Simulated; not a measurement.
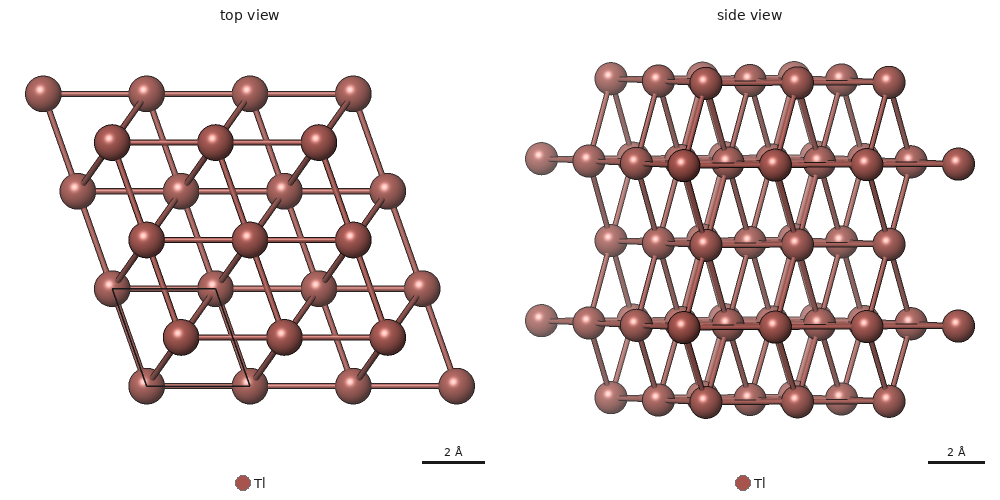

Tl(110) (Im-3m bulk, 5 atomic planes (those closer than 0.6 Å count as one), 12 Å), seen from above and from the side.

Level of theory: DFT PBE, scalar-relativistic, plane waves, PAW. Cutoff 420 eV, 23 × 23 k-points, Gaussian smearing 0.1 eV, dipole correction. The slab is a cut without reconstruction beyond its cell, at the source's lattice constants, with its lower half held fixed and the rest relaxed. Relaxation changes the spacing of inner planes by up to 7 %, all the same way; the held half keeps the source's spacing. This isn't the element's usual hcp form. No spin polarisation. Spin–orbit coupling is left out; with Tl it can shift levels and gaps. The run couldn't confirm all of its levels under its output density. The run warns that the functional's potential is rough in the thin density of the vacuum, where the tip is; weak contrasts and barriers may feel it.

The STM signal is simulated in the Tersoff–Hamann approximation. Bias windows are sharp sums over the levels of the k mesh.

```
Tl
1.0
     3.36191    0.00000    0.00000
    -1.12064    3.16964    0.00000
     0.00000    0.00000   27.97995
Tl
5
Direct
  0.50000 0.50000 0.30379
  0.00000 0.00000 0.40189
  0.50000 0.50000 0.50612
  0.00000 0.00000 0.61062
  0.50000 0.50000 0.71488
```

> Predict the constant-current image at a set point of 3.3 × 10⁻⁵ e/Å³ at −0.25 V.

The brightest spots lie over the top Tl atoms; the darkest points are over the sites above the Tl atoms 2.9 Å below the top plane. The corrugation is 7 pm at a mean tip height of 4.0 Å. So weak a contrast (7 pm) depends on the k-mesh and on the tip.

> Describe the constant-current image at a set point of 5.3 × 10⁻⁵ e/Å³ at a sample bias of +0.50 V.

The brightest spots lie over the top Tl atoms; the darkest points are over the sites above the Tl atoms 2.9 Å below the top plane. The corrugation is 11 pm at a mean tip height of 4.0 Å.

The computed images, with the atoms seen from above drawn over one corner (deeper ones smaller):

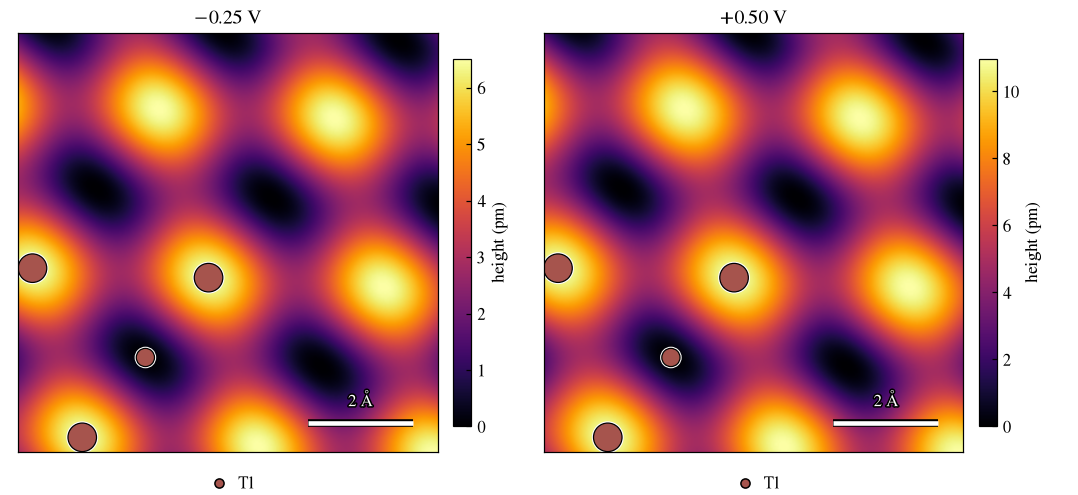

Cost: of two timed runs behind this (inputs of 5 atoms), the shorter needed 1.8 min of wall time and the longer 5.4 min, on one thread of Arm Neoverse V1. Among them: PBE relaxation, 1.8 min. Launch command: `dft run input.yaml --threads 1 --pin off --max-ram 2211MiB --backend cpu --events-out ev --progress --plain --runs-dir out`. The hosts were shared with other jobs. The program was a development build.
